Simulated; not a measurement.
# ZrO2 (P2_1/c): band gap by G0W0 on PBE

Wanted: the gap of ZrO2 (P2_1/c) with a many-body correction, and the time that it takes.

Calculated with an electronic-structure code; PBE, then G0W0 on it, plane waves, PAW.

**The experiments to reproduce.**

- Gap 4.61 eV: direct optical gap from Tauc plot, main transition; UV-vis diffuse reflectance, Tauc plot; powder (white zirconia pyrolysed in air at 900 C, about 1% tetragonal, some free carbon) (“Dominating role of crystal structure over defect chemistry in black and white zirconia on visible light photocatalytic activity”, 2018, pmc:5882956).

- Gap 4.85 eV: direct optical gap from Tauc plot, main transition; UV-vis diffuse reflectance, Tauc plot; powder (white zirconia pyrolysed in air at 1400 C, pure monoclinic) (“Dominating role of crystal structure over defect chemistry in black and white zirconia on visible light photocatalytic activity”, 2018, pmc:5882956).

Most raw output is cut from this account.

In doubt: masses and optical values from hybrid runs of this build are listed as unsure (in some of the runs), which bears on the screening that GW takes from such a start.

## 1. Set-up

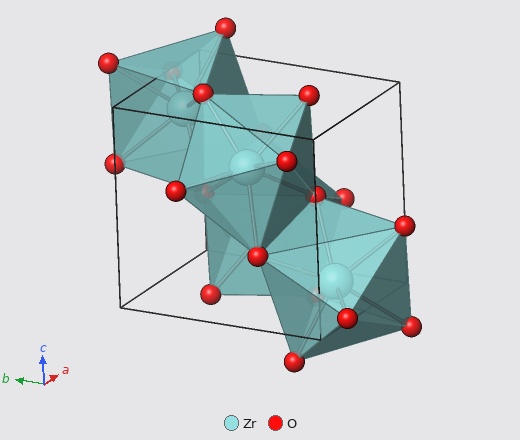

The cell as given, from a free direction (zirconium light teal, oxygen red). Some periodic images of atoms are drawn too.

Coordinates:

```cif
data_structure
_symmetry_space_group_name_H-M 'P 1'
_symmetry_Int_Tables_number 1
_cell_length_a 5.1462
_cell_length_b 5.2082
_cell_length_c 5.3155
_cell_angle_alpha 90.000
_cell_angle_beta 99.249
_cell_angle_gamma 90.000
_cell_volume 140.62
loop_
_atom_site_label
_atom_site_type_symbol
_atom_site_fract_x
_atom_site_fract_y
_atom_site_fract_z
_atom_site_occupancy
Zr1 Zr 0.27540 0.03950 0.20830 1
Zr2 Zr 0.72460 0.53950 0.29170 1
Zr3 Zr 0.72460 0.96050 0.79170 1
Zr4 Zr 0.27540 0.46050 0.70830 1
O5 O 0.07000 0.33170 0.34470 1
O6 O 0.93000 0.83170 0.15530 1
O7 O 0.93000 0.66830 0.65530 1
O8 O 0.07000 0.16830 0.84470 1
O9 O 0.44960 0.75690 0.47920 1
O10 O 0.55040 0.25690 0.02080 1
O11 O 0.55040 0.24310 0.52080 1
O12 O 0.44960 0.74310 0.97920 1
```

The cell and positions come from the Crystallography Open Database and are kept as given unless a step says otherwise.

## 2. Bands along the symmetry lines

Levels along a band path and on the mesh show where this functional puts the band edges.

This step: DFT, PBE, plane waves, PAW; PAW set soft_1.

input.yaml

```yaml
crystal:
  lattice:
    - [5.1462, 0.0, 0.0]
    - [0.0, 5.2082, 0.0]
    - [-0.8543355407, 0.0, 5.2463940982]
  atoms:
    - { symbol: Zr, position: [0.2754, 0.0395, 0.2083] }
    - { symbol: Zr, position: [0.7246, 0.5395, 0.2917] }
    - { symbol: Zr, position: [0.7246, 0.9605, 0.7917] }
    - { symbol: Zr, position: [0.2754, 0.4605, 0.7083] }
    - { symbol: O, position: [0.07, 0.3317, 0.3447] }
    - { symbol: O, position: [0.93, 0.8317, 0.1553] }
    - { symbol: O, position: [0.93, 0.6683, 0.6553] }
    - { symbol: O, position: [0.07, 0.1683, 0.8447] }
    - { symbol: O, position: [0.4496, 0.7569, 0.4792] }
    - { symbol: O, position: [0.5504, 0.2569, 0.0208] }
    - { symbol: O, position: [0.5504, 0.2431, 0.5208] }
    - { symbol: O, position: [0.4496, 0.7431, 0.9792] }
kpoints:
  mp_grid: { grid: [4, 4, 4] }
  band_path:
    path:
      - [0.0, 0.0, 0.0]
      - [0.0, 0.5, 0.0]
      - [0.0, 0.5, 0.5]
      - [0.0, 0.0, 0.5]
      - [0.0, 0.0, 0.0]
      - [-0.5, 0.0, 0.5]
      - [-0.5, 0.5, 0.5]
      - [0.0, 0.5, 0.0]
      - [-0.5, 0.5, 0.0]
      - [-0.5, 0.0, 0.0]
      - [0.0, 0.0, 0.0]
    npoints: 10
hamiltonian:
  xc: pbe
  pseudopotentials: { kind: paw, paw: { folder: soft_1 } }
scf:
  occupations: { method: fermi_dirac, width: 0.02 }
  n_extra_bands: 8
output:
  eigenvalues: true
  write_density: true
  write_potential: true
  elf: true
  volumetric_format: npy
```

Command:

```
$ dft run input.yaml --threads 3 --pin off --max-ram 92160MiB --backend cuda --events-out ev --progress --plain --runs-dir out --devices 1 --max-vram 13GiB
```

It took 14 s on 1 × NVIDIA H100 80GB HBM3 (shared by 6 runs) with 3 threads of AMD EPYC 7R13 (Zen 3), shared host; peak memory 0.94 GiB.

This step gave:

```
filled bands         : 48
gap                  : 3.712 eV
valence top at       : Γ
conduction bottom at : Y_2
least direct gap     : 3.788 eV
```

Over mesh and path the gap is 3.712 eV, from k = Γ to k = (-0.500, 0.000, 0.000). The least direct gap found is 3.788 eV, at k = (-0.500, 0.000, 0.000).

The electronic bands at the labelled points (eV, zero at the top of the highest nominally filled band):

```csv
point,band 45,band 46,band 47,band 48,band 49,band 50,band 51,band 52
Γ,-0.58,-0.47,-0.18,0.00,4.07,4.41,4.71,4.98
Z,-0.80,-0.80,-0.40,-0.40,4.59,4.59,4.92,4.92
D,-0.88,-0.88,-0.61,-0.61,4.41,4.41,4.55,4.55
B,-0.71,-0.71,-0.44,-0.44,4.31,4.31,4.56,4.56
Γ,-0.58,-0.47,-0.18,0.00,4.07,4.41,4.71,4.98
A,-0.88,-0.88,-0.46,-0.46,3.92,3.92,4.92,4.92
E,-0.98,-0.98,-0.67,-0.67,4.16,4.16,4.68,4.68
Z,-0.80,-0.80,-0.40,-0.40,4.59,4.59,4.92,4.92
C2,-0.87,-0.87,-0.54,-0.54,4.36,4.36,4.66,4.66
Y2,-0.65,-0.54,-0.42,-0.08,3.71,4.60,4.65,4.81
Γ,-0.58,-0.47,-0.18,0.00,4.07,4.41,4.71,4.98
```

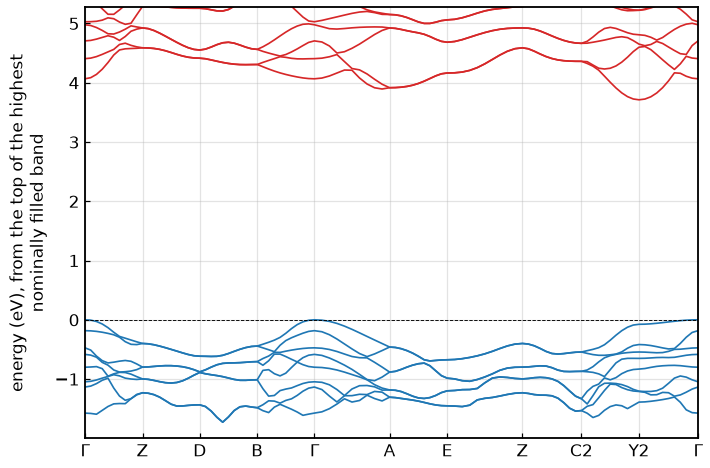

Electronic bands along the path; lines of filled and empty bands in two colours.

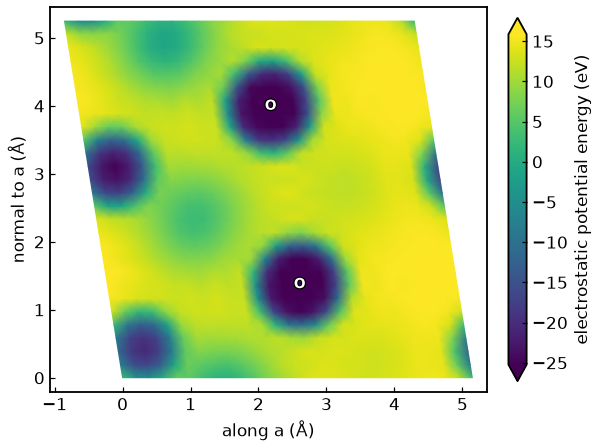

Electrostatic potential energy in the ac plane at fractional y = 0.243, with atoms of O within 0.2 Å of it. With pseudopotentials it is smooth inside the atoms' cores, unlike the true potential. The map starts off the cell's origin, so that atoms lie inside it.

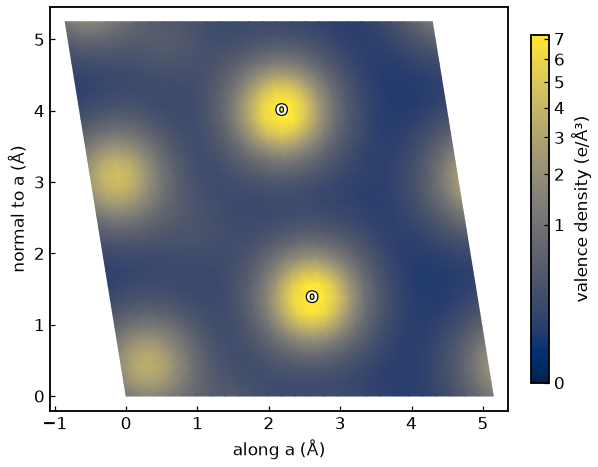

Valence density in the ac plane at fractional y = 0.243, with atoms of O within 0.2 Å of it. It is the smooth field of the valence electrons, not physical close to the nuclei. The map starts off the cell's origin, so that atoms lie inside it. The colour scale is stretched toward low values.

## 3. The quasiparticle correction

G0W0 replaces the xc potential by a self-energy built once from the orbitals of the start. Levels are corrected in the window of bands that the input names, at points of the mesh.

This step: G0W0 on PBE, plane waves, PAW; PAW set soft_1.

input.yaml, the sections that differ from step 2:

```yaml
kpoints:
  mp_grid: { grid: [4, 4, 4] }
scf:
  occupations: { method: fixed }
gw:
  n_empty_bands: 771
  ecut_chi: 180.0
  qp_bands: [v4, c4]
  qp_kpoints: band_edges
  screening: { model: contour_deformation }
# crystal, hamiltonian: as in step 2
# output: removed
```

Elapsed: 3 min, on 1 × NVIDIA H100 80GB HBM3 (shared by 6 runs) with 3 threads; peak memory 4.6 GiB; 5.1 min of CPU time.

This step gave:

```
bands summed                                    : 819
RPA ε∞ on this mesh (eigenvalues)               : 4.718, 5.162, 5.172
plane waves in the screening matrix             : 771
q-points in the mesh                            : 64
G0W0 gap over the corrected points              : 5.204 eV
k of the valence top                            : 0, 0, 0
k of the conduction bottom                      : -0.5, 0, 0
starting gap on the mesh                        : 3.712 eV
Z at the valence top                            : 0.7454
Z at the conduction bottom                      : 0.8024
least direct G0W0 gap over the corrected points : 5.286 eV
```

Over 25 of 30 irreducible mesh points the G0W0 gap is 5.204 eV, from k = Γ to k = (-0.500, 0.000, 0.000). The PBE gap of this run on the mesh is 3.712 eV. The two states that bound the G0W0 gap lie that far apart at the start, so the correction of the gap is 5.204 − 3.712 = +1.492 eV.

Labels follow the order of the start: v1 is the top filled band, c1 the lowest empty one; levels that stay degenerate share a row, the window can cut a multiplet, doubted levels are not marked in this list, bands outside the window were not corrected, and the list may be a part of the corrected levels. The levels before and after the correction (eV, zero at the valence-band top of each column):

```csv
,conduction bottom,valence top
Kohn-Sham,3.71,0.00
G0W0,5.20,0.00
```

```csv
,level,occupation,energy (eV)
Kohn-Sham,Γ v3,2,-0.473
Kohn-Sham,Γ v2,2,-0.184
Kohn-Sham,Γ v1,2,0.000
Kohn-Sham,Γ c1,0,4.066
Kohn-Sham,Γ c2,0,4.406
Kohn-Sham,Γ c3,0,4.705
Kohn-Sham,(-0.5 0 0) v3,2,-0.544
Kohn-Sham,(-0.5 0 0) v2,2,-0.418
Kohn-Sham,(-0.5 0 0) v1,2,-0.076
Kohn-Sham,(-0.5 0 0) c1,0,3.712
Kohn-Sham,(-0.5 0 0) c2,0,4.599
Kohn-Sham,(-0.5 0 0) c3,0,4.651
G0W0,Γ v3,2,-0.496
G0W0,Γ v2,2,-0.189
G0W0,Γ v1,2,0.000
G0W0,Γ c1,0,5.533
G0W0,Γ c2,0,6.019
G0W0,Γ c3,0,6.270
G0W0,(-0.5 0 0) v3,2,-0.590
G0W0,(-0.5 0 0) v2,2,-0.447
G0W0,(-0.5 0 0) v1,2,-0.082
G0W0,(-0.5 0 0) c1,0,5.204
G0W0,(-0.5 0 0) c2,0,6.189
G0W0,(-0.5 0 0) c3,0,6.235
```

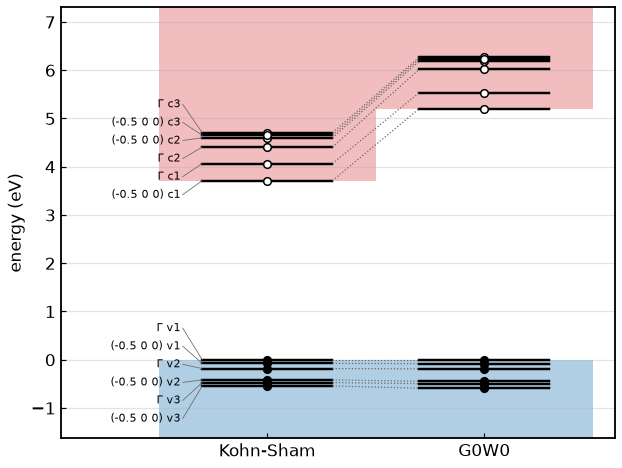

Levels before and after the correction. Shaded: valence and conduction bands. Filled marks are occupied levels, open marks empty ones.

The parts of the quasiparticle energy for the two states that bound the G0W0 gap, in eV on the run's own scale (QP = start + Σx + Σc − Vxc, with Σc at the quasiparticle energy):

```csv
edge,k,band,start,Σx,Σc,Vxc,Z,QP
valence top,Γ,48,10.462,−25.776,4.487,−20.617,0.745,9.790
conduction bottom,"(-0.500, 0.000, 0.000)",49,14.173,−11.047,−4.992,−16.859,0.802,14.994
```

## 4. Spin-orbit coupling in PBE

This run has two-component orbitals with spin-orbit coupling.

This step: DFT, PBE with spin-orbit coupling, plane waves, PAW; PAW set soft_1.

input.yaml, as its differences from that of step 3:

```diff
@@ -20,12 +20,23 @@
   mp_grid: { grid: [4, 4, 4] }
+  band_path:
+    path:
+      - [0.0, 0.0, 0.0]
+      - [0.0, 0.5, 0.0]
+      - [0.0, 0.5, 0.5]
+      - [0.0, 0.0, 0.5]
+      - [-0.5, 0.0, 0.5]
+      - [-0.5, 0.5, 0.5]
+      - [-0.5, 0.5, 0.0]
+      - [-0.5, 0.0, 0.0]
+    npoints: 1
 hamiltonian:
   xc: pbe
-  pseudopotentials: { kind: paw, paw: { folder: soft_1 } }
+  pseudopotentials: { kind: paw_fr, paw: { folder: soft_1 } }
 scf:
   occupations: { method: fixed }
-gw:
-  n_empty_bands: 771
-  ecut_chi: 180.0
-  qp_bands: [v4, c4]
-  qp_kpoints: band_edges
-  screening: { model: contour_deformation }
+  n_extra_bands: 16
+magnetization:
+  noncollinear: true
+  spin_orbit: true
+output:
+  eigenvalues: true
```

It took 16 s on 1 × NVIDIA H100 80GB HBM3 (shared by 6 runs) with 3 threads; peak memory 1 GiB; 11 s of CPU time.

This step gave:

| Quantity | Value |
| --- | --- |
| gap | 3.712 eV |
| valence top at | Γ |
| conduction bottom at | Y_2 |
| least direct gap | 3.788 eV |

Over mesh and listed points the gap is 3.712 eV, from k = Γ to k = (-0.500, 0.000, 0.000). The least direct gap found is 3.788 eV, at k = (-0.500, 0.000, 0.000). PBE+SOC against PBE: 3.712 − 3.712 = +0.000 eV, with the same mesh, set of files (read in its fully relativistic form for the spin-orbit run) and cutoff, and both edges at the same k points. The spin-orbit run sees mesh and listed points alone, so its gap is an upper bound: the coupling can move an edge off these points, and the change over the zone, its sign included where it is small, is not known.

## 5. The runs together

Each gap is the least one over the points named; times are wall times on shared hosts, not benchmarks. A G0W0 time includes the run's own self-consistent start. Runs with listed points see these and the mesh alone, so an edge that moves elsewhere is missed. Rows marked * are further runs, not shown as steps, whose inputs differ from the G0W0 step on the same start in the columns given; solver thresholds can differ too.

```csv
level,mesh,"files, cutoff","bands summed, screening",points,gap (eV),valence top,conduction bottom,least direct gap (eV),time
PBE,4×4×4,"soft_1 PAW, 420 eV",-,mesh and path,3.712,Γ,"(-0.500, 0.000, 0.000)",3.788,14 s
PBE+SOC,4×4×4,"soft_1 PAW, 420 eV",-,mesh and listed points,3.712,Γ,"(-0.500, 0.000, 0.000)",3.788,16 s
G0W0@PBE*,4×4×4,"soft_1 PAW, 420 eV","174, 54 eV",25 of 30 irreducible mesh points,5.284,Γ,"(-0.500, 0.000, 0.000)",5.371,33 s
G0W0@PBE*,4×4×4,"soft_1 PAW, 420 eV","406, 108 eV",25 of 30 irreducible mesh points,5.138,Γ,"(-0.500, 0.000, 0.000)",5.223,78 s
G0W0@PBE,4×4×4,"soft_1 PAW, 420 eV","819, 180 eV",25 of 30 irreducible mesh points,5.204,Γ,"(-0.500, 0.000, 0.000)",5.286,3 min
G0W0@PBE*,2×2×2,"soft_1 PAW, 420 eV","406, 108 eV",all 8 irreducible mesh points,5.134,Γ,"(-0.500, 0.000, 0.000)",5.220,17 s
G0W0@PBE*,4×4×4,"soft_1 PAW, 420 eV","406, 108 eV, plasmon pole",25 of 30 irreducible mesh points,5.127,Γ,"(-0.500, 0.000, 0.000)",5.217,1.7 min
```

Computed less measured, in eV, for the reports listed at the start; nothing is added to the computed values:

```csv
row,computed (eV),4.61 eV (2018),4.85 eV (2018)
"PBE, gap",3.712,−0.898,−1.138
"PBE+SOC, gap",3.712,−0.898,−1.138
"G0W0@PBE, gap",5.204,+0.594,+0.354
"G0W0@PBE, least direct gap",5.286,+0.676,+0.436
```

## 6. What came out

| Item | Value |
| --- | --- |
| PBE gap over mesh and path | 3.712 eV, from k = Γ to k = (-0.500, 0.000, 0.000) |
| G0W0@PBE gap over 25 of 30 irreducible mesh points | 5.204 eV, from k = Γ to k = (-0.500, 0.000, 0.000) |
| PBE+SOC gap over mesh and listed points | 3.712 eV |
| GW settings | 4×4×4 mesh, 771 empty bands, screening to 180 eV, PAW set soft_1 files |
| known limits | finite bands, screening cutoff and k mesh; no spin-orbit coupling in G0W0 |

**Reading.** Over 25 of 30 irreducible mesh points the G0W0 gap is 5.204 eV, from k = Γ to k = (-0.500, 0.000, 0.000). The PBE gap of this run on the mesh is 3.712 eV. The two states that bound the G0W0 gap lie that far apart at the start, so the correction of the gap is 5.204 − 3.712 = +1.492 eV. The valence state moves by 9.790 − 10.462 = −0.672 eV and the conduction state by 14.994 − 14.173 = +0.821 eV, on the run's own scale; with 174 bands the edge states move by −0.188 and +1.385 eV, so the split between the edges depends on the bands and cutoff. Both edges that PBE shows over mesh and path lie at k points where levels were corrected. Levels at other points were not corrected, so a lower G0W0 gap elsewhere in the zone is not ruled out. From 174 bands and 54 eV to 819 bands and 180 eV the gap moves by 5.204 − 5.284 = −0.080 eV (rung by rung 5.284, 5.138, 5.204 eV); bands and screening cutoff rise together, so their parts are not told apart. The gap turns back along the series (5.284, 5.138, 5.204 eV), so no line is drawn and the limit is not known. With the 2×2×2 mesh in place of the 4×4×4 mesh and all else as in the G0W0@PBE row with 406 bands, the gap differs by 5.134 − 5.138 = −0.004 eV, and that of the start by 3.707 − 3.712 = −0.005 eV. With the plasmon pole model in place of the contour deformation model and all else as in the G0W0@PBE row with 406 bands, the gap differs by 5.127 − 5.138 = −0.011 eV. G0W0 on other starts in this series, not shown as steps and not all at these settings: 5.704 eV on HSE06 (4×4×4, soft_1 PAW, 406 bands, 108 eV) and 5.929 eV on PBE0 (4×4×4, soft_1 PAW, 406 bands, 108 eV). PBE+SOC against PBE: 3.712 − 3.712 = +0.000 eV, with the same mesh, set of files (read in its fully relativistic form for the spin-orbit run) and cutoff, and both edges at the same k points. The spin-orbit run sees mesh and listed points alone, so its gap is an upper bound: the coupling can move an edge off these points, and the change over the zone, its sign included where it is small, is not known. What spin-orbit coupling does to the G0W0 levels was not computed, so no sum with the G0W0 gap is formed. Against experiment, G0W0@PBE at 5.204 eV lies +0.594 eV from 4.61 eV (2018) and +0.354 eV from 4.85 eV (2018). The reports themselves run from 4.61 eV to 4.85 eV. The differences hold parts that these runs do not separate: finite bands, cutoffs and mesh, points of the zone that were not corrected, the start of G0W0, spin-orbit coupling missing from it, static nuclei, no electron-hole attraction, and what each experiment reads as the gap. How much each gives is not known from the steps shown. The G0W0 runs are scalar-relativistic. G0W0@PBE runs of this series with other atomic data on the same mesh, not shown as steps, give 5.138 eV (hard PAW, 930 eV, 406 bands, screening to 108 eV; the table's row with the same empty bands and screening cutoff has 5.138 eV); where bands and cutoffs differ too, the part of the files is not isolated.

[Paths, hosts, dates, memory and timing lines, banners, echoed tables and standing remarks are left out of the program output.]

[Logs are printed without paths, hosts, clocks, repeated set-up lines and the standing remarks that a program may print on its own settings, such as how far it seeks lower states.]

[Runs of the session that timed out or met a known fault of the program may be left out.]

[Cells called generated may have been cut or substituted from an entry of the Crystallography Open Database or the Materials Project.]

[Hosts, paths, dates, database ids (printed as entryN), source tags and the programs' standing remarks are cut or masked in the printed files.]

[Where an RPA ε∞ is given, it is that of the G0W0 mesh and is not shown converged in it. Names of k-points follow the symmetry that the program found, which can be lower than the space group named. Band edges on a path are those of the sampled points; other points can move an edge, and change direct to indirect where valleys lie close.]

[Hybrid gaps are those of their k-mesh and are not shown converged in it.]
